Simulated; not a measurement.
# Capture of an electron: V_O(2) in Li₃VO₄

An O vacancy (V_O(2)) in Li₃VO₄ (Pmn2₁), in a supercell of 64 atoms. It takes up an electron and goes from charge +1 to 0, without light: the energy goes into the lattice (PBEsol curves).

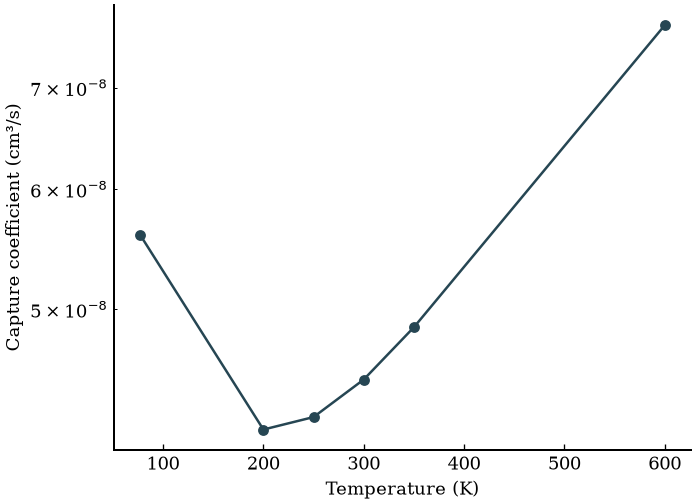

At 300 K the coefficient is 4.5 × 10⁻⁸ cm³/s. With 1 × 10¹⁶ such defects per cm³ a free electron would last about 2.2 × 10⁻⁹ s if nothing else caught it; capture with light isn't counted. From 77 to 600 K it changes by a factor of 1.4. The rate allows for one effective coordinate of the defect and for a long-range polar vibration of the host, which can carry much of it. In PBEsol each capture sets 1.39 eV free, which goes into vibrations; as the gap is too small there, the true figure may well be larger. Such rates depend exponentially on the curves, so errors of a power of ten or more are common, and a semilocal functional misplaces the level. The host's structure is taken as given; whether Li₃VO₄ has it at room conditions isn't tested.

Unless a measurement is named, the values are calculated.

Wall times in the study that this comes from, which may hold more runs than are used here, all on 4 threads of Intel Xeon Platinum 8488C (Sapphire Rapids), shared host:

| run | level | formula | atoms | charge | k-mesh | cutoff | runs | wall time |
| --- | --- | --- | --- | --- | --- | --- | --- | --- |
| relaxation of atoms | PBEsol, spin-polarised | Li24V8O31 | 63 | +1 | 1×1×1 | 420 eV | 1 | 42 s |
| relaxation of atoms | PBEsol | Li24V8O31 | 63 | 0 | 1×1×1 | 420 eV | 1 | 18 s |
| relaxation of atoms | PBEsol | Li3VO4 | 64 | 0 | 1×1×1 | 420 eV | 1 | 8.7 s |
| SCF and fields at the nuclei, from a saved state | PBEsol, spin-polarised | Li24V8O31 | 63 | +1 | 1×1×1 | 420 eV | 1 | 12 s |
| SCF, from a saved state | PBEsol | Li24V8O31 | 63 | 0 | 1×1×1 | 420 eV | 7 | 2 to 4.8 s each |
| SCF | PBEsol | Li3VO4 | 64 | 0 | 1×1×1 | 420 eV | 1 | 4.6 s |
| SCF and bands | PBEsol | Li3VO4 | 16 | 0 | 5×5×6 | 420 eV | 2 | 25 to 31 s each |
| SCF, from a saved state | PBEsol, spin-polarised | Li24V8O31 | 63 | +1 | 1×1×1 | 420 eV | 5 | 3.9 to 10 s each |
| SCF | PBEsol | Li24V8O31 | 63 | 0 | 1×1×1 | 820 eV | 1 | 14 s |
| SCF, from a saved state | PBEsol | Li24V8O31 | 63 | 0 | 1×1×1 | 820 eV | 4 | 12 s each |
| SCF and states at listed k-points, from a saved state | PBEsol | Li3VO4 | 16 | 0 | 5×5×6 | 420 eV | 1 | 4.3 s |
| capture-carriers (post-processing) | PBEsol | Li24V8O31 | 63 | 0 | – | – | 1 | 0.27 s |

Each time is that of one step. Some steps read the files of earlier runs, which need not all be listed here.
